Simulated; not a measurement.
# C2H6OSi: one molecule under many settings

How do the results and run time of C2H6OSi respond when the settings are drawn wide?

The runs use an electronic-structure code, Gaussian basis; the settings change from run to run.

### 1 The relaxed structure

An earlier PBE0-D4 in a triple-zeta def2 set relaxation fixed the geometry.

10 atoms, charge 0, spin multiplicity 1.

Atoms are counted from 1 here; the program's logs count them from 0.

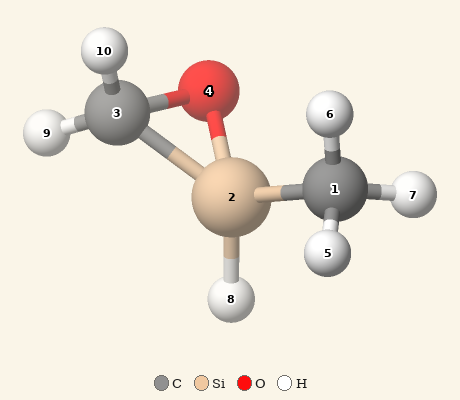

The structure; carbon grey, silicon light orange, oxygen red, hydrogen white; atoms are numbered from 1 in the order of the file.

### 2 r2SCAN50/def2-mTZVPP

This run has coordinates scaled by 1.25, relativity set to scalar, the search for lower states set to off.

Input file in.yaml:

```yaml
crystal:
  periodic: [false, false, false]
  atoms:
    - {symbol: C, position_ang: [-1.296240, 1.461967, -0.089955]}
    - {symbol: Si, position_ang: [0.304706, -0.092456, -0.701885]}
    - {symbol: C, position_ang: [1.364743, -1.445234, 0.759218]}
    - {symbol: O, position_ang: [-0.049191, -2.086710, -0.242151]}
    - {symbol: H, position_ang: [-0.781949, 2.727449, -0.119372]}
    - {symbol: H, position_ang: [-1.754683, 1.203381, 1.168563]}
    - {symbol: H, position_ang: [-2.354661, 1.421647, -0.953535]}
    - {symbol: H, position_ang: [1.038608, 0.228705, -2.372405]}
    - {symbol: H, position_ang: [2.540615, -2.061751, 0.462836]}
    - {symbol: H, position_ang: [1.091928, -1.420749, 2.092435]}
basis:
  gaussian: {orbitals: def2-mTZVPP}
hamiltonian: {xc: {name: r2SCAN50}, pseudopotentials: {relativity: scalar}}
scf: {lower_state_search: off}
```

On the command line:

```console
dft run in.yaml --threads 2 --pin off --events-out ev --progress --plain --max-ram 4352MiB
```

Standard output:

```text
Functional definition: r2SCAN50
  name "r2SCAN50"
  cite "Bursch, Neugebauer, Ehlert & Grimme, J. Chem. Phys. 156, 134105 (2022) doi:10.1063/5.0086040"
  cite "Furness, Kaplan, Ning, Perdew & Sun, J. Phys. Chem. Lett. 11, 8208 (2020) doi:10.1021/acs.jpclett.0c02405"
  cite "Furness, Kaplan, Ning, Perdew & Sun, J. Phys. Chem. Lett. 11, 9248 (2020) doi:10.1021/acs.jpclett.0c03077"
  parent r2scan
  parameter a = 0.5
  parameter k0 = 0.174
  parameter k1 = 0.065
  parameter a1 = 4.9479
  exchange = (1 - a)*r2scan_x(k0 = k0, k1 = k1, a1 = a1) + a*exact_x
  correlation = r2scan_c
these checks for a lower state are left out or cut short: stability, starts, cluster_reference, orbital_swaps, neighbouring_geometries, increment
1250 factors; their error is unknown
mean field evaluation 1: about -12092.8472 eV, gradient 5.5e1 eV
mean field evaluation 2: about -12010.9988 eV, gradient 1.6e2 eV
mean field evaluation 4: about -12099.2812 eV, gradient 1.3e1 eV
mean field evaluation 8: about -12099.8295 eV, gradient 1.7e-1 eV
mean field evaluation 16: about -12099.9589 eV, gradient 6.9e-4 eV
mean field -12099.95893398 eV, -444.6652891769 hartree, gradient 6.2e-6 eV, S^2 0.000000; 0 other end points of the search recorded, 0 dependent functions left out
reference -12099.95894045 eV, -444.6652894147 hartree; 20, 20 occupied and 99, 99 virtual orbitals, 1250 factors
Total energy: -12099.95894045 eV, -444.6652894147 hartree
Relativity: scalar
Checks for a lower state left out: stability, starts, cluster_reference, orbital_swaps, neighbouring_geometries, increment
```

It took 2.1 s on 2 threads of Arm Neoverse V2, shared host.

### 3 BHLYP/x2c-TZVPPall

Set apart from the defaults: charge -1, multiplicity 2, atoms shaken by 0.08 Å.

Input file in.yaml:

```yaml
crystal:
  periodic: [false, false, false]
  atoms:
    - {symbol: C, position_ang: [-1.015292, 1.150256, -0.061860]}
    - {symbol: Si, position_ang: [0.209745, 0.047787, -0.603642]}
    - {symbol: C, position_ang: [1.045090, -0.992862, 0.686757]}
    - {symbol: O, position_ang: [0.103118, -1.712497, -0.079085]}
    - {symbol: H, position_ang: [-0.762177, 2.114032, -0.132106]}
    - {symbol: H, position_ang: [-1.381748, 1.007470, 0.880355]}
    - {symbol: H, position_ang: [-1.780371, 1.045928, -0.712874]}
    - {symbol: H, position_ang: [0.944142, 0.123078, -1.992915]}
    - {symbol: H, position_ang: [2.041599, -1.731277, 0.286087]}
    - {symbol: H, position_ang: [0.788506, -1.115085, 1.625267]}
basis:
  gaussian: {orbitals: x2c-TZVPPall}
total_charge: -1
magnetization: {spin_polarized: true, initial_magnetization: 1}
hamiltonian: {xc: {name: BHLYP}}
output: {forces: true}
```

Launched as before.

Standard output, cut to the lines that bear on the results:

```text
Functional definition: BHLYP
  name "BHLYP"
  cite "Becke, J. Chem. Phys. 98, 1372 (1993) doi:10.1063/1.464304"
  cite "Becke, Phys. Rev. A 38, 3098 (1988) doi:10.1103/PhysRevA.38.3098"
  cite "Lee, Yang & Parr, Phys. Rev. B 37, 785 (1988) doi:10.1103/PhysRevB.37.785"
[...]
1294 factors; their error is unknown
[...]
mean field -12110.39259723 eV, -445.0487192291 hartree, gradient 1.7e-5 eV, S^2 0.756751; 4 other end points of the search recorded, 0 dependent functions left out
[...]
reference -12110.39277784 eV, -445.0487258666 hartree; 21, 20 occupied and 198, 199 virtual orbitals, 1294 factors
Total energy: -12110.39277784 eV, -445.0487258666 hartree
Relativity: scalar
Atom 0 at    -1.015292     1.150256    -0.061860 Å, force    -0.673978     0.075337     0.036006 eV/Å
Atom 1 at     0.209745     0.047787    -0.603642 Å, force     3.909613    -4.431396    -2.043725 eV/Å
Atom 2 at     1.045090    -0.992862     0.686757 Å, force     4.026799    -2.559505    -5.917933 eV/Å
Atom 3 at     0.103118    -1.712497    -0.079085 Å, force    -2.510119     1.139293    -1.490505 eV/Å
Atom 4 at    -0.762177     2.114032    -0.132106 Å, force     1.222896     3.777283    -0.029693 eV/Å
Atom 5 at    -1.381748     1.007470     0.880355 Å, force    -0.711932    -0.746840     2.377775 eV/Å
Atom 6 at    -1.780371     1.045928    -0.712874 Å, force    -2.730080    -0.327796    -1.680133 eV/Å
Atom 7 at     0.944142     0.123078    -1.992915 Å, force    -0.898739     0.374337     1.463592 eV/Å
Atom 8 at     2.041599    -1.731277     0.286087 Å, force    -1.399516     2.907932     2.204057 eV/Å
Atom 9 at     0.788506    -1.115085     1.625267 Å, force    -0.234944    -0.208645     5.080559 eV/Å
Dipole moment:    -0.394693     0.560417     0.367238 e Å
```

It took 17 s on 2 threads of Arm Neoverse V2, shared host; peak memory 0.67 GiB.

Largest force 7.602 eV/Å, ⟨S²⟩ 0.757.

### 4 revPBE0/def2-mTZVPP

Set apart from the defaults: D3(BJ) dispersion.

Input file in.yaml:

```yaml
crystal:
  periodic: [false, false, false]
  atoms:
    - {symbol: C, position_ang: [-1.036992, 1.169573, -0.071964]}
    - {symbol: Si, position_ang: [0.243765, -0.073965, -0.561508]}
    - {symbol: C, position_ang: [1.091794, -1.156187, 0.607375]}
    - {symbol: O, position_ang: [-0.039353, -1.669368, -0.193721]}
    - {symbol: H, position_ang: [-0.625560, 2.181959, -0.095498]}
    - {symbol: H, position_ang: [-1.403746, 0.962705, 0.934851]}
    - {symbol: H, position_ang: [-1.883728, 1.137318, -0.762828]}
    - {symbol: H, position_ang: [0.830886, 0.182964, -1.897924]}
    - {symbol: H, position_ang: [2.032492, -1.649401, 0.370269]}
    - {symbol: H, position_ang: [0.873542, -1.136599, 1.673948]}
basis:
  gaussian: {orbitals: def2-mTZVPP}
hamiltonian: {xc: {name: revPBE0}, dispersion: d3bj}
output: {forces: true}
```

Same command.

Standard output, cut to the lines that bear on the results:

```text
Functional definition: revPBE0
  name "revPBE0"
  cite "Zhang & Yang, Phys. Rev. Lett. 80, 890 (1998) doi:10.1103/PhysRevLett.80.890"
  cite "Adamo & Barone, J. Chem. Phys. 110, 6158 (1999) doi:10.1063/1.478522"
  cite "Perdew, Burke & Ernzerhof, Phys. Rev. Lett. 77, 3865 (1996) doi:10.1103/PhysRevLett.77.3865"
[...]
1107 factors; integrals over basis functions are off by at most 1.2e-3 eV
[...]
mean field -12094.40629866 eV, -444.4612335926 hartree, gradient 1.9e-5 eV, S^2 0.000000; 0 other end points of the search recorded, 0 dependent functions left out
[...]
reference -12094.40633311 eV, -444.4612348587 hartree; 20, 20 occupied and 99, 99 virtual orbitals, 1107 factors
Total energy: -12094.79562185 eV, -444.4755409559 hartree
Atom 0 at    -1.036992     1.169573    -0.071964 Å, force    -0.091700     0.081533     0.035417 eV/Å
Atom 1 at     0.243765    -0.073965    -0.561508 Å, force     0.127465     0.318414    -0.243259 eV/Å
Atom 2 at     1.091794    -1.156187     0.607375 Å, force     0.156975    -0.050656     0.166975 eV/Å
Atom 3 at    -0.039353    -1.669368    -0.193721 Å, force    -0.166220    -0.378479     0.000238 eV/Å
Atom 4 at    -0.625560     2.181959    -0.095498 Å, force     0.009988     0.037388     0.005029 eV/Å
Atom 5 at    -1.403746     0.962705     0.934851 Å, force    -0.017535    -0.001293     0.029737 eV/Å
Atom 6 at    -1.883728     1.137318    -0.762828 Å, force    -0.037113     0.003903    -0.015721 eV/Å
Atom 7 at     0.830886     0.182964    -1.897924 Å, force    -0.004095    -0.006017     0.001110 eV/Å
Atom 8 at     2.032492    -1.649401     0.370269 Å, force     0.033390    -0.013524    -0.012771 eV/Å
Atom 9 at     0.873542    -1.136599     1.673948 Å, force    -0.011153     0.008731     0.033245 eV/Å
Dipole moment:     0.019606     0.481094     0.042283 e Å
```

Wall time 2.3 s (2 threads of Arm Neoverse V2, shared host).

Largest force 0.420 eV/Å, dipole 2.32 D.

### 5 B3LYP/def2-TZVPP

Options: density fitting with cc-pVTZ-jkfit.

in.yaml, as its differences from that of step 4:

```diff
@@ -14,4 +14,3 @@
 basis:
-  gaussian: {orbitals: def2-mTZVPP}
-hamiltonian: {xc: {name: revPBE0}, dispersion: d3bj}
-output: {forces: true}
+  gaussian: {orbitals: def2-TZVPP, fitting: {mean_field: cc-pVTZ-jkfit}}
+hamiltonian: {xc: {name: B3LYP}}
```

The command is unchanged.

Standard output, cut to the lines that bear on the results:

```text
Functional definition: B3LYP
  name "B3LYP"
  cite "Stephens, Devlin, Chabalowski & Frisch, J. Phys. Chem. 98, 11623 (1994) doi:10.1021/j100096a001"
  cite "Becke, Phys. Rev. A 38, 3098 (1988) doi:10.1103/PhysRevA.38.3098"
  cite "Lee, Yang & Parr, Phys. Rev. B 37, 785 (1988) doi:10.1103/PhysRevB.37.785"
  cite "Vosko, Wilk & Nusair, Can. J. Phys. 58, 1200 (1980) doi:10.1139/p80-159"
[...]
538 factors; integrals over basis functions are off by at most 9.9e-1 eV
[...]
mean field -12099.02516998 eV, -444.6309739830 hartree, gradient 5.9e-5 eV, S^2 0.000000; 0 other end points of the search recorded, 0 dependent functions left out
reference -12099.02544083 eV, -444.6309839364 hartree; 20, 20 occupied and 199, 199 virtual orbitals, 538 factors
Total energy: -12099.02544083 eV, -444.6309839364 hartree
```

It took 2.5 s on 2 threads of Arm Neoverse V2, shared host.

### 6 B97M-V/def2-TZVPD

in.yaml, as its differences from that of step 5:

```diff
@@ -14,3 +14,3 @@
 basis:
-  gaussian: {orbitals: def2-TZVPP, fitting: {mean_field: cc-pVTZ-jkfit}}
-hamiltonian: {xc: {name: B3LYP}}
+  gaussian: {orbitals: def2-TZVPD}
+hamiltonian: {xc: {name: B97M-V}}
```

Same command.

Standard output, cut to the lines that bear on the results:

```text
Functional definition: B97M-V
  name "B97M-V"
  cite "Mardirossian & Head-Gordon, J. Chem. Phys. 142, 074111 (2015) doi:10.1063/1.4907719"
  cite "Becke, J. Chem. Phys. 107, 8554 (1997) doi:10.1063/1.475007"
  cite "Vydrov & Van Voorhis, J. Chem. Phys. 133, 244103 (2010) doi:10.1063/1.3521275"
  # Of w^i u^j: cxij and so on, Table III.
[...]
  gx(w, u) = cx00 + cx01*u + cx02*u^2 + (cx10 + cx11*u)*w
  gss(w, u) = css00 + css02*u^2 + css10*w + (css32*w^3 + css42*w^4)*u^2
  gos(w, u) = cos00 + cos01*u + cos03*u^3 + cos10*w + cos32*w^3*u^2
[...]
      + integral(e_c_pw_mod_opposite_spin*gos(b97_w_opposite, b97_u_opposite)) + vv10(b, c)
1113 factors; their error is unknown
[...]
mean field -12095.71281063 eV, -444.5092470221 hartree, gradient 3.0e-5 eV, S^2 0.000000; 0 other end points of the search recorded, 0 dependent functions left out
reference -12095.71288557 eV, -444.5092497759 hartree; 20, 20 occupied and 191, 191 virtual orbitals, 1113 factors
Total energy: -12095.71288557 eV, -444.5092497759 hartree
```

Run time: 14 s. Hardware: 2 threads of Arm Neoverse V2, shared host.

(Continued in part 2 of 2.)
